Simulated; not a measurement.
**C2H5CuN2: geometry relaxation**

System: C2H5CuN2.
Method: RKS r2SCAN-D4/def2-SVP.

The geometry: GFN2-xTB start. Figures and captions count atoms from 1; the log counts them from 0 in places.

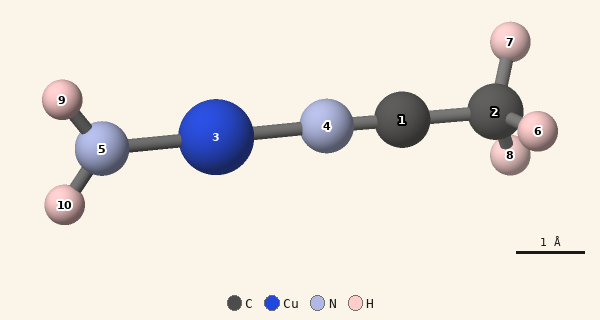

*The input geometry (ball-and-stick view, seen at a tilt; atoms are numbered from 1 in the order of the input). Sticks mark near contacts.*

Bond lengths as drawn: Cu–N 1.69 to 1.75 Å, C–C 1.43 Å, C–H 1.09 Å, C–N 1.16 Å and H–N 1.01 Å.

## Input file
```yaml
crystal:
  periodic: [false, false, false]
  atoms:
    - {symbol: C, position_ang: [0.006440, 0.003830, 1.216370]}
    - {symbol: C, position_ang: [-0.008700, 0.001560, 2.645770]}
    - {symbol: Cu, position_ang: [0.011580, 0.001460, -1.634840]}
    - {symbol: N, position_ang: [0.021070, 0.003890, 0.057660]}
    - {symbol: N, position_ang: [0.004590, 0.000460, -3.384140]}
    - {symbol: H, position_ang: [-0.024040, 1.024370, 3.025170]}
    - {symbol: H, position_ang: [0.880950, -0.505490, 3.020660]}
    - {symbol: H, position_ang: [-0.894650, -0.525380, 3.001950]}
    - {symbol: H, position_ang: [0.818670, -0.016890, -3.978560]}
    - {symbol: H, position_ang: [-0.815900, 0.012170, -3.970040]}
basis:
  gaussian: {orbitals: def2-SVP}
hamiltonian: {xc: r2scan, dispersion: d4}
scf: {lower_state_search: "off"}
output: {orbitals: {seedname: orbitals}}
relax: {f_tol: 0.02, max_steps: 100}
```

Command:
```bash
dft run in.yaml --threads 2 --pin off --events-out ev --progress --plain --max-ram 4352MiB
```

## Output
```
Functional definition: r2SCAN
  name "r2SCAN"
  cite "Furness, Kaplan, Ning, Perdew & Sun, J. Phys. Chem. Lett. 11, 8208 (2020) doi:10.1021/acs.jpclett.0c02405"
  cite "Furness, Kaplan, Ning, Perdew & Sun, J. Phys. Chem. Lett. 11, 9248 (2020) doi:10.1021/acs.jpclett.0c03077"
  parent r2scan
  parameter k0 = 0.174
  parameter k1 = 0.065
  parameter a1 = 4.9479
  exchange = r2scan_x(k0 = k0, k1 = k1, a1 = a1)
  correlation = r2scan_c
these checks for a lower state are left out or cut short: stability, starts, cluster_reference, orbital_swaps, neighbouring_geometries, increment
1334 factors; their error is unknown
mean field evaluation 1: about -49747.7679 eV, gradient 8.4e1 eV
mean field evaluation 2: about -49428.7703 eV, gradient 4.0e2 eV
mean field evaluation 4: about -49759.6013 eV, gradient 4.8e1 eV
mean field evaluation 8: about -49762.7536 eV, gradient 1.3e0 eV
mean field evaluation 16: about -49762.7038 eV, gradient 5.4e-4 eV
mean field -49762.70378556 eV, -1828.7456337474 hartree, gradient 7.0e-6 eV, S^2 0.000000; 0 other end points of the search recorded, 0 dependent functions left out
the calculation of the forces begins
reference -49762.70380413 eV, -1828.7456344297 hartree; 30, 30 occupied and 82, 82 virtual orbitals, 1334 factors
relax step   1: F+E_penalty+E_count = -49762.74742417 eV  Δ(F+E_penalty+E_count) = +0.000e0 eV  max|allowed force component| = 1.243e0 eV/Å  Δτ_max = 0.0000 Å  (20 SCF iters, accepted)
these checks for a lower state are left out or cut short: stability, starts, cluster_reference, orbital_swaps, neighbouring_geometries, increment
1334 factors; their error is unknown
mean field -49762.79031014 eV, -1828.7488134671 hartree, gradient 1.3e-6 eV, S^2 0.000000; 0 other end points of the search recorded, 0 dependent functions left out
the calculation of the forces begins
reference -49762.79032892 eV, -1828.7488141571 hartree; 30, 30 occupied and 82, 82 virtual orbitals, 1334 factors
relax step   2: F+E_penalty+E_count = -49762.83346104 eV  Δ(F+E_penalty+E_count) = -8.604e-2 eV  max|allowed force component| = 1.326e0 eV/Å  Δτ_max = 0.0478 Å  (24 SCF iters, accepted)
these checks for a lower state are left out or cut short: stability, starts, cluster_reference, orbital_swaps, neighbouring_geometries, increment
1334 factors; their error is unknown
mean field evaluation 32: about -49762.8825 eV, gradient 8.4e-2 eV
mean field -49762.83061513 eV, -1828.7502946479 hartree, gradient 9.3e-7 eV, S^2 0.000000; 0 other end points of the search recorded, 0 dependent functions left out
the calculation of the forces begins
reference -49762.83063406 eV, -1828.7502953436 hartree; 30, 30 occupied and 82, 82 virtual orbitals, 1334 factors
relax step   3: F+E_penalty+E_count = -49762.87327886 eV  Δ(F+E_penalty+E_count) = -3.982e-2 eV  max|allowed force component| = 3.640e-1 eV/Å  Δτ_max = 0.0686 Å  (23 SCF iters, accepted)
these checks for a lower state are left out or cut short: stability, starts, cluster_reference, orbital_swaps, neighbouring_geometries, increment
1334 factors; their error is unknown
mean field -49762.83914066 eV, -1828.7506079554 hartree, gradient 1.2e-6 eV, S^2 0.000000; 0 other end points of the search recorded, 0 dependent functions left out
the calculation of the forces begins
reference -49762.83915963 eV, -1828.7506086524 hartree; 30, 30 occupied and 82, 82 virtual orbitals, 1334 factors
relax step   4: F+E_penalty+E_count = -49762.88162660 eV  Δ(F+E_penalty+E_count) = -8.348e-3 eV  max|allowed force component| = 7.096e-1 eV/Å  Δτ_max = 0.0812 Å  (23 SCF iters, accepted)
these checks for a lower state are left out or cut short: stability, starts, cluster_reference, orbital_swaps, neighbouring_geometries, increment
1334 factors; their error is unknown
mean field -49762.85357243 eV, -1828.7511383131 hartree, gradient 2.1e-6 eV, S^2 0.000000; 0 other end points of the search recorded, 0 dependent functions left out
the calculation of the forces begins
reference -49762.85359142 eV, -1828.7511390109 hartree; 30, 30 occupied and 82, 82 virtual orbitals, 1334 factors
relax step   5: F+E_penalty+E_count = -49762.89600633 eV  Δ(F+E_penalty+E_count) = -1.438e-2 eV  max|allowed force component| = 1.321e-1 eV/Å  Δτ_max = 0.0419 Å  (23 SCF iters, accepted)
these checks for a lower state are left out or cut short: stability, starts, cluster_reference, orbital_swaps, neighbouring_geometries, increment
1334 factors; their error is unknown
mean field -49762.86111220 eV, -1828.7514153948 hartree, gradient 2.4e-6 eV, S^2 0.000000; 0 other end points of the search recorded, 0 dependent functions left out
the calculation of the forces begins
reference -49762.86113123 eV, -1828.7514160939 hartree; 30, 30 occupied and 82, 82 virtual orbitals, 1334 factors
relax step   6: F+E_penalty+E_count = -49762.90356948 eV  Δ(F+E_penalty+E_count) = -7.563e-3 eV  max|allowed force component| = 9.935e-2 eV/Å  Δτ_max = 0.0486 Å  (23 SCF iters, accepted)
these checks for a lower state are left out or cut short: stability, starts, cluster_reference, orbital_swaps, neighbouring_geometries, increment
1334 factors; their error is unknown
mean field evaluation 64: about -49762.8626 eV, gradient 1.6e-6 eV
mean field -49762.86259951 eV, -1828.7514700524 hartree, gradient 1.7e-6 eV, S^2 0.000000; 0 other end points of the search recorded, 0 dependent functions left out
the calculation of the forces begins
reference -49762.86261861 eV, -1828.7514707540 hartree; 30, 30 occupied and 82, 82 virtual orbitals, 1334 factors
relax step   7: F+E_penalty+E_count = -49762.90501448 eV  Δ(F+E_penalty+E_count) = -1.445e-3 eV  max|allowed force component| = 7.277e-2 eV/Å  Δτ_max = 0.0409 Å  (23 SCF iters, accepted)
these checks for a lower state are left out or cut short: stability, starts, cluster_reference, orbital_swaps, neighbouring_geometries, increment
1334 factors; their error is unknown
mean field -49762.86159612 eV, -1828.7514331783 hartree, gradient 1.0e-6 eV, S^2 0.000000; 0 other end points of the search recorded, 0 dependent functions left out
the calculation of the forces begins
reference -49762.86161520 eV, -1828.7514338796 hartree; 30, 30 occupied and 82, 82 virtual orbitals, 1334 factors
relax step   8: F+E_penalty+E_count = -49762.90402846 eV  Δ(F+E_penalty+E_count) = +9.860e-4 eV  max|allowed force component| = 8.637e-2 eV/Å  Δτ_max = 0.0378 Å  (24 SCF iters, rejected (line search))
these checks for a lower state are left out or cut short: stability, starts, cluster_reference, orbital_swaps, neighbouring_geometries, increment
1334 factors; their error is unknown
mean field -49762.86290278 eV, -1828.7514811973 hartree, gradient 9.9e-7 eV, S^2 0.000000; 0 other end points of the search recorded, 0 dependent functions left out
the calculation of the forces begins
reference -49762.86292187 eV, -1828.7514818986 hartree; 30, 30 occupied and 82, 82 virtual orbitals, 1334 factors
relax step   9: F+E_penalty+E_count = -49762.90533183 eV  Δ(F+E_penalty+E_count) = -3.173e-4 eV  max|allowed force component| = 2.857e-2 eV/Å  Δτ_max = 0.0099 Å  (25 SCF iters, accepted)
these checks for a lower state are left out or cut short: stability, starts, cluster_reference, orbital_swaps, neighbouring_geometries, increment
1334 factors; their error is unknown
mean field -49762.86300970 eV, -1828.7514851266 hartree, gradient 1.0e-6 eV, S^2 0.000000; 0 other end points of the search recorded, 0 dependent functions left out
the calculation of the forces begins
reference -49762.86302879 eV, -1828.7514858282 hartree; 30, 30 occupied and 82, 82 virtual orbitals, 1334 factors
relax step  10: F+E_penalty+E_count = -49762.90543771 eV  Δ(F+E_penalty+E_count) = -1.059e-4 eV  max|allowed force component| = 3.751e-3 eV/Å  Δτ_max = 0.0067 Å  (24 SCF iters, accepted)
```

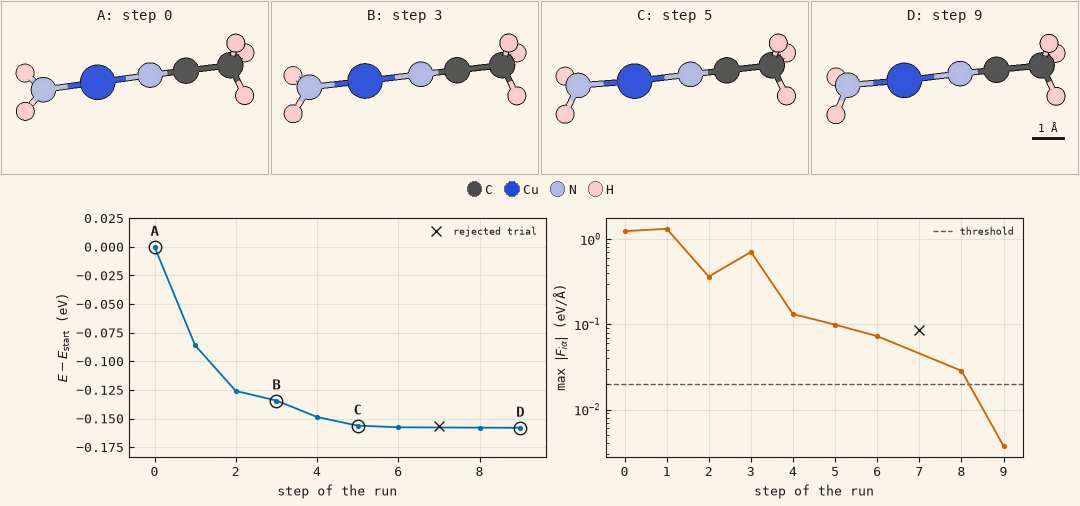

*Frames of the relaxation (ball-and-stick view, seen at a tilt) above the curves, on which the letters mark them (the first geometry is step 0 here and step 1 in the log).*

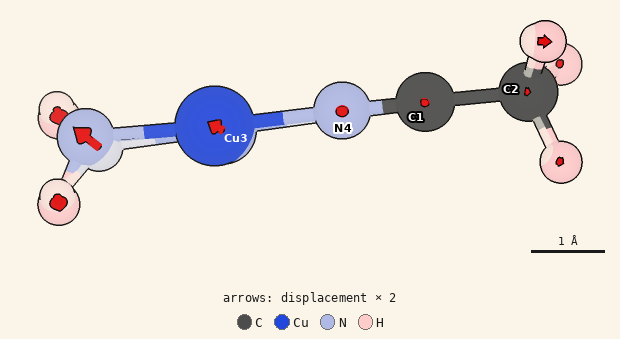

*Start (faint) and end (solid) with the displacements as red arrows, magnified 2 times (ball-and-stick view, seen at a tilt). The two geometries are laid on each other by the best rigid fit.*

N5 moves most after the best rigid fit: 0.28 Å. By element the largest moves are N 0.28 Å, H 0.18 Å, Cu 0.15 Å, C 0.05 Å. Distances before and after: Cu3–N4 1.693 → 1.798 Å, Cu3–N5 1.749 → 1.804 Å, C1–C2 1.429 → 1.447 Å, N5–H10 1.008 → 1.022 Å. Among the angles that change: Cu3–N5–H9 125.9° → 114.9°, H9–N5–H10 108.3° → 105.1°, N4–Cu3–N5 179.9° → 177.0°. Over 9 geometry steps the energy falls by 0.158 eV. The largest force component goes from 1.2 to 0.0038 eV/Å. The line search rejected the trial step at point 7 (counted from 0) and went back. (Atoms are counted from 1 in the order of the input.)

```
Total energy: -49762.90545680 eV, -1828.7530450286 hartree
Atom 0 at    -0.000653     0.048258     1.241433 Å, force     0.000546    -0.002493     0.000089 eV/Å
Atom 1 at    -0.006795    -0.019935     2.686319 Å, force    -0.000136    -0.000068    -0.000899 eV/Å
Atom 2 at     0.007984     0.118556    -1.722715 Å, force    -0.000458     0.003751    -0.000499 eV/Å
Atom 3 at     0.003942     0.093226     0.074725 Å, force    -0.000517     0.001268    -0.000771 eV/Å
Atom 4 at     0.013056     0.239260    -3.522797 Å, force     0.002092    -0.003070    -0.000648 eV/Å
Atom 5 at    -0.020196     0.990592     3.124699 Å, force     0.000243     0.000759     0.000234 eV/Å
Atom 6 at     0.891269    -0.546153     3.045989 Å, force    -0.000582    -0.000127     0.000069 eV/Å
Atom 7 at    -0.895827    -0.566534     3.038042 Å, force     0.000388    -0.000566     0.000558 eV/Å
Atom 8 at     0.815079    -0.198103    -3.981877 Å, force    -0.001528     0.000703     0.001293 eV/Å
Atom 9 at    -0.807850    -0.159187    -3.983819 Å, force    -0.000049    -0.000158     0.000574 eV/Å
Dipole moment:    -0.009485    -0.261682     1.491630 e Å
Checks for a lower state left out: stability, starts, cluster_reference, orbital_swaps, neighbouring_geometries, increment
```

## Trajectory as extended XYZ (Å, eV, eV/Å), 10 frames, from step=1 to step=10
```
10
Properties=species:S:1:pos:R:3:forces:R:3 step=1 energy=-49762.74742
C     0.0064    0.0038    1.2164    0.0101  -0.0157   0.8252
C    -0.0087    0.0016    2.6458   -0.0054   0.0196   0.0523
Cu    0.0116    0.0015   -1.6348    0.0252   0.0021  -1.2431
N     0.0211    0.0039    0.0577   -0.0123   0.0003   0.4805
N     0.0046    0.0005   -3.3841   -0.0176   0.0017  -0.4238
H    -0.0240    1.0244    3.0252   -0.0063   0.3270   0.2461
H     0.8810   -0.5055    3.0207    0.2780  -0.1639   0.2254
H    -0.8946   -0.5254    3.0019   -0.2755  -0.1680   0.2214
H     0.8187   -0.0169   -3.9786    0.2956  -0.0068  -0.1924
H    -0.8159    0.0122   -3.9700   -0.2919   0.0037  -0.1916
10
Properties=species:S:1:pos:R:3:forces:R:3 step=2 energy=-49762.83346
C     0.0060    0.0046    1.2322    0.0214  -0.0062  -0.3265
C    -0.0089    0.0018    2.6736   -0.0024   0.0089   0.0191
Cu    0.0129    0.0050   -1.6641    0.0190  -0.0045  -0.7987
N     0.0204    0.0055    0.0602   -0.0301   0.0031   1.3263
N     0.0048    0.0058   -3.4286   -0.0107   0.0088  -0.3350
H    -0.0241    1.0276    3.0683   -0.0015   0.0912   0.0635
H     0.8840   -0.5085    3.0594    0.0798  -0.0472   0.0583
H    -0.8977   -0.5284    3.0417   -0.0784  -0.0483   0.0575
H     0.8239   -0.0213   -4.0258    0.0673  -0.0042  -0.0318
H    -0.8213    0.0079   -4.0169   -0.0644  -0.0017  -0.0327
10
Properties=species:S:1:pos:R:3:forces:R:3 step=3 energy=-49762.87328
C     0.0050    0.0107    1.2517    0.0157   0.0020  -0.0891
C    -0.0089   -0.0027    2.6982   -0.0011  -0.0084   0.0321
Cu    0.0145    0.0370   -1.6909    0.0086  -0.0679  -0.2413
N     0.0187    0.0215    0.0813   -0.0234   0.0386   0.3640
N     0.0060    0.0591   -3.4718    0.0011   0.0409  -0.3087
H    -0.0238    1.0220    3.1062    0.0004  -0.0160  -0.0246
H     0.8859   -0.5172    3.0842   -0.0102   0.0066  -0.0159
H    -0.8991   -0.5369    3.0680    0.0104   0.0068  -0.0154
H     0.8253   -0.0620   -4.0678   -0.1263   0.0011   0.1519
H    -0.8235   -0.0314   -4.0589    0.1248  -0.0036   0.1470
10
Properties=species:S:1:pos:R:3:forces:R:3 step=4 energy=-49762.88163
C     0.0041    0.0193    1.2566    0.0129   0.0020  -0.0175
C    -0.0088   -0.0093    2.7033   -0.0011  -0.0157   0.0229
Cu    0.0149    0.0758   -1.7054    0.0025  -0.1315   0.0781
N     0.0168    0.0426    0.0879   -0.0169   0.0721   0.0002
N     0.0079    0.1385   -3.4888    0.0134  -0.0807  -0.7096
H    -0.0238    1.0120    3.1195    0.0005  -0.0213  -0.0256
H     0.8870   -0.5269    3.0829   -0.0152   0.0093  -0.0157
H    -0.8990   -0.5472    3.0679    0.0149   0.0094  -0.0152
H     0.8187   -0.1193   -4.0659   -0.2495   0.0857   0.3484
H    -0.8177   -0.0855   -4.0580    0.2386   0.0708   0.3340
10
Properties=species:S:1:pos:R:3:forces:R:3 step=5 energy=-49762.89601
C     0.0032    0.0152    1.2525    0.0099  -0.0038   0.0511
C    -0.0085   -0.0099    2.6996   -0.0011  -0.0014   0.0106
Cu    0.0137    0.0655   -1.7112    0.0022  -0.0506  -0.0844
N     0.0146    0.0367    0.0846   -0.0136   0.0307  -0.0630
N     0.0091    0.1765   -3.5064    0.0154   0.1321   0.1149
H    -0.0233    1.0135    3.1096    0.0005  -0.0164  -0.0155
H     0.8879   -0.5250    3.0810   -0.0127   0.0058  -0.0190
H    -0.8986   -0.5454    3.0673    0.0127   0.0058  -0.0191
H     0.8189   -0.1306   -4.0420    0.0152  -0.0497   0.0161
H    -0.8170   -0.0964   -4.0351   -0.0286  -0.0525   0.0084
10
Properties=species:S:1:pos:R:3:forces:R:3 step=6 energy=-49762.90357
C     0.0020    0.0198    1.2447    0.0078   0.0054  -0.0458
C    -0.0080   -0.0125    2.6911   -0.0007  -0.0037  -0.0023
Cu    0.0119    0.0757   -1.7192    0.0030   0.0004   0.0595
N     0.0114    0.0461    0.0768   -0.0108  -0.0022   0.0561
N     0.0107    0.2250   -3.5097    0.0013   0.0229  -0.0994
H    -0.0221    1.0091    3.1041    0.0002  -0.0081  -0.0041
H     0.8889   -0.5298    3.0669   -0.0039   0.0020  -0.0037
H    -0.8979   -0.5499    3.0551    0.0040   0.0020  -0.0039
H     0.8162   -0.1591   -4.0072   -0.0264  -0.0088   0.0223
H    -0.8131   -0.1245   -4.0027    0.0255  -0.0099   0.0213
10
Properties=species:S:1:pos:R:3:forces:R:3 step=7 energy=-49762.90501
C     0.0028    0.0434    1.2415   -0.0113  -0.0510  -0.0096
C    -0.0074   -0.0194    2.6864    0.0040   0.0224   0.0052
Cu    0.0112    0.1106   -1.7256   -0.0032  -0.0027   0.0728
N     0.0073    0.0776    0.0745    0.0064   0.0292  -0.0342
N     0.0122    0.2450   -3.5235    0.0000   0.0057  -0.0064
H    -0.0218    0.9948    3.1155    0.0005   0.0052   0.0239
H     0.8899   -0.5422    3.0530   -0.0022   0.0003  -0.0081
H    -0.8978   -0.5625    3.0409    0.0045   0.0010  -0.0139
H     0.8142   -0.1920   -3.9830   -0.0104  -0.0053  -0.0144
H    -0.8106   -0.1552   -3.9797    0.0118  -0.0049  -0.0151
10
Properties=species:S:1:pos:R:3:forces:R:3 step=8 energy=-49762.90403 accepted=F
C     0.0015    0.0642    1.2414   -0.0035   0.0565   0.0036
C    -0.0071   -0.0135    2.6856    0.0004  -0.0864  -0.0094
Cu    0.0097    0.1201   -1.7234   -0.0012  -0.0004   0.0210
N     0.0063    0.0989    0.0743    0.0017   0.0211  -0.0072
N     0.0126    0.2364   -3.5231    0.0008  -0.0005  -0.0036
H    -0.0215    0.9846    3.1519    0.0008   0.0119  -0.0688
H     0.8889   -0.5508    3.0323    0.0177   0.0003   0.0386
H    -0.8951   -0.5712    3.0206   -0.0168   0.0002   0.0393
H     0.8143   -0.2037   -3.9800   -0.0051  -0.0013  -0.0067
H    -0.8095   -0.1650   -3.9796    0.0052  -0.0015  -0.0068
10
Properties=species:S:1:pos:R:3:forces:R:3 step=9 energy=-49762.90533
C     0.0010    0.0486    1.2418    0.0006  -0.0203   0.0030
C    -0.0068   -0.0190    2.6867   -0.0011   0.0078   0.0007
Cu    0.0086    0.1157   -1.7218    0.0019  -0.0061  -0.0286
N     0.0056    0.0868    0.0749   -0.0009   0.0219   0.0043
N     0.0127    0.2401   -3.5224   -0.0019  -0.0062   0.0057
H    -0.0210    0.9917    3.1248   -0.0007  -0.0015  -0.0001
H     0.8907   -0.5448    3.0482   -0.0004  -0.0014  -0.0017
H    -0.8966   -0.5655    3.0369    0.0013  -0.0003   0.0025
H     0.8136   -0.1960   -3.9844    0.0085   0.0025   0.0075
H    -0.8079   -0.1575   -3.9848   -0.0072   0.0036   0.0068
10
Properties=species:S:1:pos:R:3:forces:R:3 step=10 energy=-49762.90544
C    -0.0007    0.0483    1.2414    0.0005  -0.0025   0.0001
C    -0.0068   -0.0199    2.6863   -0.0001  -0.0001  -0.0009
Cu    0.0080    0.1186   -1.7227   -0.0005   0.0038  -0.0005
N     0.0039    0.0932    0.0747   -0.0005   0.0013  -0.0008
N     0.0131    0.2393   -3.5228    0.0021  -0.0031  -0.0006
H    -0.0202    0.9906    3.1247    0.0002   0.0008   0.0002
H     0.8913   -0.5462    3.0460   -0.0006  -0.0001   0.0001
H    -0.8958   -0.5665    3.0380    0.0004  -0.0006   0.0006
H     0.8151   -0.1981   -3.9819   -0.0015   0.0007   0.0013
H    -0.8078   -0.1592   -3.9838    0.0000  -0.0002   0.0006
```

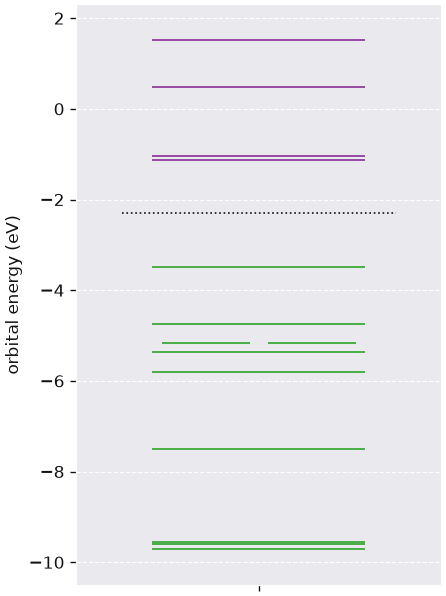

*Orbital energies near the frontier; the dotted line parts filled from empty levels, and levels within 0.02 eV of each other stand side by side.*

Highest filled −3.49 eV, lowest empty −1.12 eV, 2.37 eV apart.

## Summary

| quantity | value |
| --- | --- |
| outcome | converged |
| total energy | −49762.9055 eV |
| mean-field energy | −49762.8630 eV |
| dispersion energy | −0.0424 eV |
| HOMO | −3.49 eV |
| LUMO | −1.12 eV |
| largest force (length of the vector) at the end | 0.004 eV/Å |
| dipole moment | 7.27 D |
| hardware | 2 threads of Arm Neoverse V1, 23 GiB of memory available, shared host |
| wall time | 30 s (CPU time 58 s) |
| peak memory | 0.15 GiB |
